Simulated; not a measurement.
Single-point calculation, with input and output: Sr$_{4}$NbO

Sr$_{4}$NbO (6 atoms in the cell), computed with DFT PBE, scalar-relativistic, plane waves, PAW, no spin polarisation.

The structure was made by a generator, so it may or may not be a known phase. Figures and captions count atoms from 1; the log counts them from 0 in places.

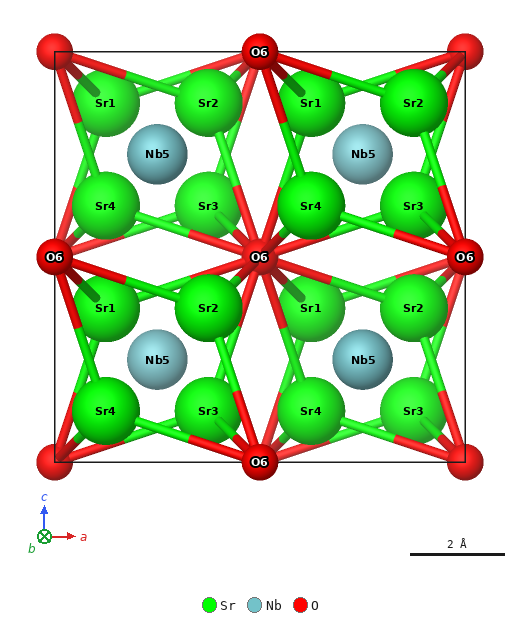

Fig. 1: The input geometry (ball-and-stick view of the cell 4 times as large as that of the calculation, set on its symmetry axes, along the b axis; atoms are numbered from 1 in the order of the input).

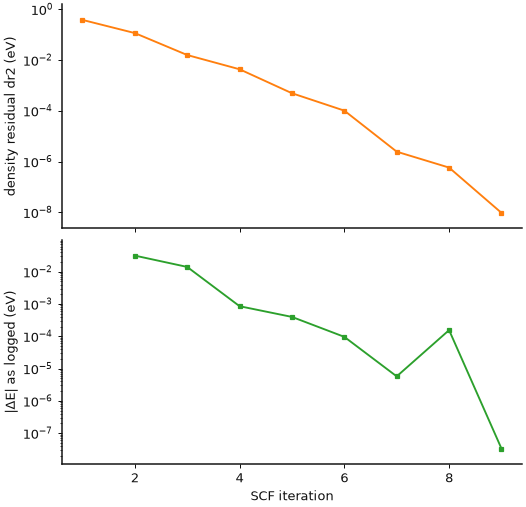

Fig. 2: Convergence of the self-consistent field: density residual dr2 and size of the energy change against the SCF iteration. The residual falls at every step.

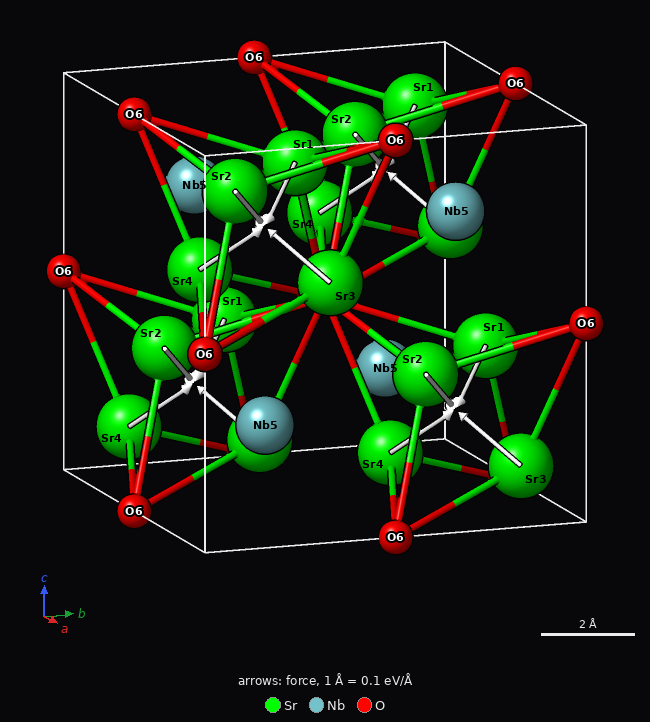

Fig. 3: Forces on the atoms as white arrows (ball-and-stick view of the cell 4 times as large as that of the calculation, set on its symmetry axes, seen slightly off an axis; atoms are numbered from 1 in the order of the input). The largest act on all 4 Sr atoms (0.19 eV/Å). The geometry is not a stationary point of this energy.

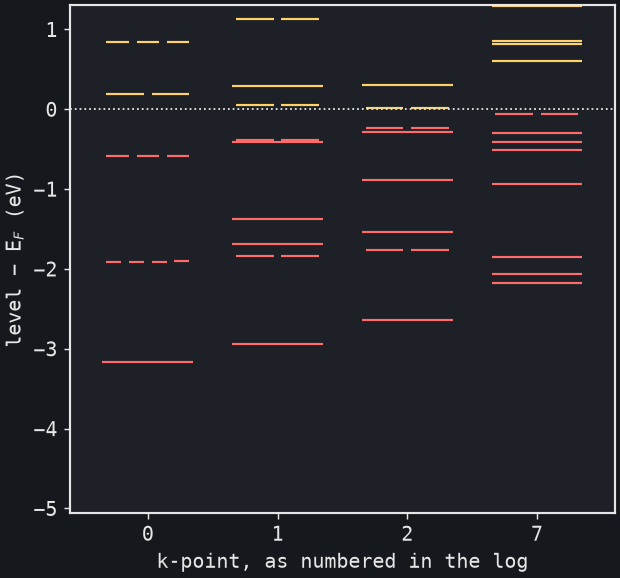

Fig. 4: Kohn–Sham levels near the Fermi level (dotted) at the few k-points that the log prints; levels within 0.02 eV of each other stand side by side. The system is metallic on the full mesh.

These pictures come from the run below.

**Input file**
```yaml
crystal:
  lattice:
    - [0.0, 4.3872404, 4.3872404]
    - [4.3872404, 0.0, 4.3872404]
    - [4.3872404, 4.3872404, 0.0]
  atoms:
    - { symbol: Sr, position: [0.87511486, 0.37465543, 0.87511486] }
    - { symbol: Sr, position: [0.87511486, 0.87511486, 0.87511486] }
    - { symbol: Sr, position: [0.37465543, 0.87511486, 0.87511486] }
    - { symbol: Sr, position: [0.87511486, 0.87511486, 0.37465543] }
    - { symbol: Nb, position: [0.25, 0.25, 0.25] }
    - { symbol: O, position: [0.5, 0.5, 0.5] }
basis:
  ecutwfc: 420
kpoints:
  mp_grid: { grid: [4, 4, 4] }
hamiltonian:
  xc: pbe
scf:
  occupations: { method: gaussian, width: 0.1 }
  lower_state_search: "off"
output:
  forces: true
  stress: true
  eigenvalues: true
```

Run as:
```bash
dft run input.yaml --threads 1 --pin off --max-ram 2560MiB --backend cpu --events-out ev --progress --plain --runs-dir out
```

**What the program printed**
```
Engine: dft, x86_64-unknown-linux-gnu
Pseudopotentials: kind: paw
Pseudopotential: Sr, paw, valence charge 10, recommended cutoff 420 eV (normal), Sr.paw
Pseudopotential: Nb, paw, valence charge 13, recommended cutoff 420 eV (normal), Nb.paw
Pseudopotential: O, paw, valence charge 6, recommended cutoff 420 eV (normal), O.paw
Functional definition: PBE
  parameter kappa = 0.804
  parameter beta = 0.06672455060314922
  exchange = pbe_x(kappa = kappa, mu = beta*pi^2/3)
  correlation = pbe_c(beta = beta)
Crystal: 6 atoms, lattice volume = 168.890 Å³
Basis set: ecut = 420 eV, 3287 PW (Γ), exchange–correlation on 90×90×90 points (8 copies of the dense FFT grid, shifted against one another)
Bands: 36, of which v1, the nominal top of the filled ones, is band 30 counted from 1 (29 counted from 0)
Symmetry: 24 space group operations
Space group: F-43m (ITA 216), of the structure as read, at distance tolerance 5.5e-5 Å
k-points: 8 of 64 (time reversal used)
Non-local potential: Sr, projectors of the file, l = 0: 3, l = 1: 2, l = 2: 2
Non-local potential: Nb, projectors of the file, l = 0: 3, l = 1: 2, l = 2: 2, l = 3: 1
Non-local potential: O, projectors of the file, l = 0: 2, l = 1: 2, l = 2: 1
PAW form: soft (Blöchl's): semilocal exchange-correlation on the pseudo side does not see the compensation charge
PAW one-centre angular grid: Sr, 110 points (default); XC on 64 Gauss nodes
PAW one-centre angular grid: Nb, 590 points (default); XC on 64 Gauss nodes
PAW one-centre angular grid: O, 110 points (default); XC on 64 Gauss nodes
Initial density: superposition of atomic densities (neutral atoms: chi_scale 0, normalization atom), corrected by the library's trained network
Initial wavefunctions: pseudopotential atomic-orbital guess
Functional: x = pbe(κ = 0.804, μ = 0.2195149727645171), c = pbe(β = 0.06672455060314922)
SCF iter   1: F=—  HF=-19285.632520 eV  |F-HF|=—  |Δ(HF+E_count)|=         —  Δρ=1.10e-2  dr2=3.80e-1  ethr=1.77e-3  ⟨swp⟩=11.0  Hψ=1757  notcnv=0
preconditioner: auto → Kerker (q_TF=auto, 2.290 Å⁻¹)  [metal: Δε(μ)=0.044 eV  Ē_g=2.009 eV  σ=0.100 eV  W_gap=0.24  n_scr=26 (ndim 8)  ℏωp=11.8 eV  f_vac=0.000  D(μ)=15.93/eV (n_scr^D=180)]
SCF iter   2: F=—  HF=-19285.601079 eV  |F-HF|=—  |Δ(HF+E_count)|=   3.14e-2  Δρ=5.44e-3  dr2=1.15e-1  ethr=6.44e-4  ⟨swp⟩=1.2  Hψ=359  notcnv=0  defer=1
SCF iter   3: F=—  HF=-19285.587114 eV  |F-HF|=—  |Δ(HF+E_count)|=   1.40e-2  Δρ=1.86e-3  dr2=1.57e-2  ethr=1.95e-4  ⟨swp⟩=2.0  Hψ=340  notcnv=0  defer=1
SCF iter   4: F=—  HF=-19285.586262 eV  |F-HF|=—  |Δ(HF+E_count)|=   8.52e-4  Δρ=7.66e-4  dr2=4.31e-3  ethr=2.65e-5  ⟨swp⟩=2.0  Hψ=316  notcnv=0  defer=2
SCF iter   5: F=—  HF=-19285.585865 eV  |F-HF|=—  |Δ(HF+E_count)|=   3.97e-4  Δρ=2.96e-4  dr2=4.90e-4  ethr=7.31e-6  ⟨swp⟩=1.2  Hψ=284  notcnv=0  defer=2
SCF iter   6: F=—  HF=-19285.585769 eV  |F-HF|=—  |Δ(HF+E_count)|=   9.58e-5  Δρ=1.16e-4  dr2=1.01e-4  ethr=8.30e-7  ⟨swp⟩=2.0  Hψ=328  notcnv=0  defer=2
SCF iter   7: F=—  HF=-19285.585775 eV  |F-HF|=—  |Δ(HF+E_count)|=   5.73e-6  Δρ=2.38e-5  dr2=2.44e-6  ethr=1.72e-7  ⟨swp⟩=2.1  Hψ=343  notcnv=0  defer=2
SCF iter   8: F=—  HF=-19285.585930 eV  |F-HF|=—  |Δ(HF+E_count)|=   1.55e-4  Δρ=1.08e-5  dr2=5.76e-7  ethr=4.14e-9  ⟨swp⟩=2.4  Hψ=443  notcnv=0  defer=5
SCF iter   9: F=-19285.585930 eV  HF=-19285.585930 eV  |F-HF|=5.28e-9  |Δ(HF+E_count)|=   3.34e-8  Δρ=1.71e-6  dr2=9.48e-9  ethr=1.69e-10  ⟨swp⟩=10.0  Hψ=1364  notcnv=0
SCF 1 converged in 9 iterations: F = -19285.585930 eV  dr2 = 9.48e-9
  greatest PAW one-centre occupation: 0.998 electrons in one spin orbital (limit 2), on the Nb atom at site 4 (counted from 0), in its partial waves of l = 0
SCF converged after 9 iterations
Free energy (F): -19285.585930 eV
Harris-Foulkes:  -19285.585930 eV  (|F-HF|=5.28e-9)
Internal energy: -19285.505671 eV  (E = F + TS)
E sigma→0 (E₀):  -19285.545800 eV
Entropy (-TS):   -0.080259 eV (-13.376 meV/atom)
Fermi energy:    8.881951 eV
--- Per-component energies (eV) ---
  E_band       = -535.231517
  E_kinetic    = 1550.491940
  E_local      = -3939.918351  (includes V_loc(G=0)·N_el)
  E_nonlocal   = 980.572260
  E_hartree    = 1064.395904
  E_xc         = -939.884143
  E_vxc        = -952.050137  (∫ρ·V_xc dr)
  E_paw        = -14008.980417  (= ΣΔE_a)
  E_vpaw       = -303.122677  (= ΣTr[D̂ρ^β])
  E_aug_tail   = 0.002229  (compensation charges beyond the density's cutoff)
  E_ewald      = -3992.185093
  E_smearing   = -0.080259  (= −TS)
  E_closure    = 0.000000  (closes the sum)
  Σ components = -19285.585930   (vs F -19285.585930, Δ=0.00e0)
--- Forces (eV/Å), atoms counted from 1 ---
  atom   1  Sr     0.10919574    -0.10919574     0.10919574
  atom   2  Sr    -0.10919574    -0.10919574    -0.10919574
  atom   3  Sr    -0.10919574     0.10919574     0.10919574
  atom   4  Sr     0.10919574     0.10919574    -0.10919574
  atom   5  Nb    -0.00000000     0.00000000    -0.00000000
  atom   6  O      0.00000000    -0.00000000     0.00000000
  max |Σ_I F_I| component: 2.73e-16 eV/Å
--- Stress (GPa, compression-positive) ---
        6.060515      -0.000000      -0.000000
       -0.000000       6.060515       0.000000
       -0.000000       0.000000       6.060515
  P = ⅓ Tr σ = 6.0605 GPa (60.605 kbar)
--- Band table (eV; the first three rows and the last of 8) ---
  k-point 0: bands = ["-45.9376", "-27.1347", "-26.7112", "-26.7112", "-26.7112", "-21.9856", "-21.9856", "-21.9856", "-10.8664", "-9.6211", "-9.6211", "-9.6211", "-9.2057", "-9.2057", "-8.2833", "-8.2833", "-8.2833", "-8.1228", "-8.1228", "-8.1228", "-6.9014", "5.7125", "6.9665", "6.9665", "6.9665", "6.9809", "8.2924", "8.2924", "8.2924", "9.0771", "9.0771", "9.7209", "9.7209", "9.7209", "10.2350", "10.2350"]
  k-point 1: bands = ["-45.9376", "-27.0926", "-26.7582", "-26.7114", "-26.7114", "-21.9856", "-21.9856", "-21.9852", "-10.6665", "-9.5632", "-9.5301", "-9.5301", "-9.1442", "-9.1442", "-8.4898", "-8.4463", "-8.4463", "-8.2829", "-8.1484", "-8.1484", "-6.8935", "5.9384", "7.0408", "7.0408", "7.1992", "7.5096", "8.4774", "8.5031", "8.5031", "8.9312", "8.9312", "9.1767", "10.0131", "10.0131", "10.2634", "10.2952"]
  k-point 2: bands = ["-45.9376", "-27.0333", "-26.8225", "-26.7117", "-26.7117", "-21.9856", "-21.9856", "-21.9848", "-10.4285", "-9.4498", "-9.4498", "-9.2486", "-9.1467", "-8.8843", "-8.8843", "-8.8139", "-8.8139", "-8.2825", "-8.1565", "-8.1565", "-6.8869", "6.2394", "7.1140", "7.1140", "7.3386", "7.9996", "8.5915", "8.6522", "8.6522", "8.9039", "8.9039", "9.1888", "10.2446", "10.2446", "10.5014", "10.5014"]
  k-point 7: bands = ["-45.9376", "-26.9319", "-26.9265", "-26.7123", "-26.7122", "-21.9854", "-21.9854", "-21.9849", "-9.9260", "-9.9089", "-9.2786", "-9.2783", "-8.9703", "-8.9590", "-8.9178", "-8.9052", "-8.5044", "-8.5015", "-8.3430", "-8.3408", "-6.8831", "6.7066", "6.8228", "7.0295", "7.9463", "8.3660", "8.4718", "8.5868", "8.8234", "8.8247", "9.4888", "9.7042", "9.7336", "10.1709", "10.4776", "10.5511"]
```

**Key numbers**

- outcome: converged
- space group (tolerance 0.01 Å): F-43m (216)
- electrons treated: 59
- free energy: −19285.5859 eV
- Fermi energy: 8.882 eV
- gap on the k-point mesh: none (metallic)
- pressure: 6.06 GPa
- largest force (length of the vector): 0.189 eV/Å
- hardware: 1 thread of AMD EPYC (Zen 5), 32 GiB of memory available, shared host
- wall time: 2.1 s
- peak memory: 0.43 GiB

The cell holds an odd number of electrons but the run has no spin polarisation, so it comes out as a metal. The cell is under a pressure of 6.1 GPa at this level, so it is not at its equilibrium volume.
